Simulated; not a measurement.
# Atomic motion in the optical modes of MgTe

MgTe (space group P6₃mc, No. 186), a = 4.540 Å and c = 7.388 Å. The arrows show how the atoms move in three of the vibrations at the zone centre; half a period later all arrows turn round. Modes computed with PBE+D3(BJ) by density-functional perturbation theory on 2 × 2 × 2 wavevectors (a plane-wave cutoff of 420 eV and 10 × 10 × 6 k-points), at the computed lattice constants.

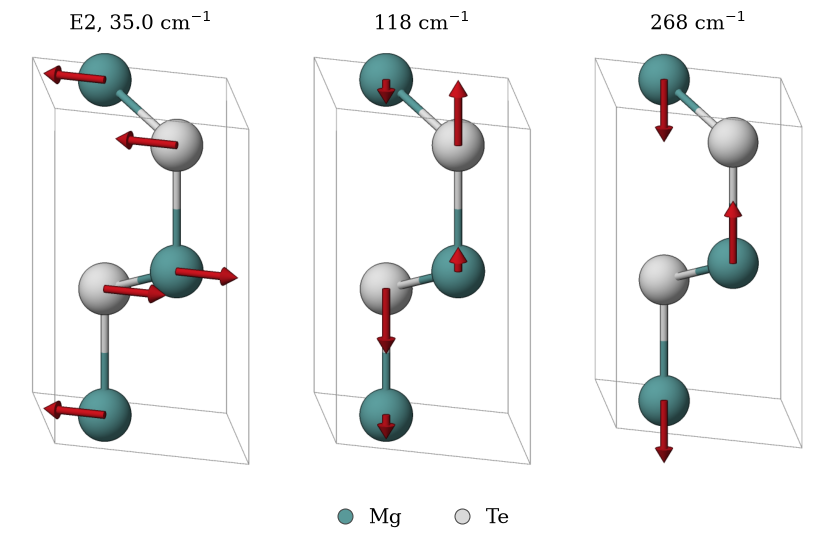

- The E2 mode at 35.0 cm⁻¹ is twofold, so the motion can also point elsewhere; in it Te has 84 % of the kinetic energy. It absorbs no infrared light.
- The mode at 118 cm⁻¹: Te has 97 % of the kinetic energy. It absorbs no infrared light.
- The mode at 268 cm⁻¹: Mg has 97 % of the kinetic energy. It absorbs no infrared light.

Cost of the run (DFPT phonons, PBE+D3(BJ), MgTe, 4 atoms, k-mesh 10×10×6, cutoff 420 eV, q-mesh 2×2×2): 15 min of wall time on 4 threads of Arm Neoverse N1, shared host.
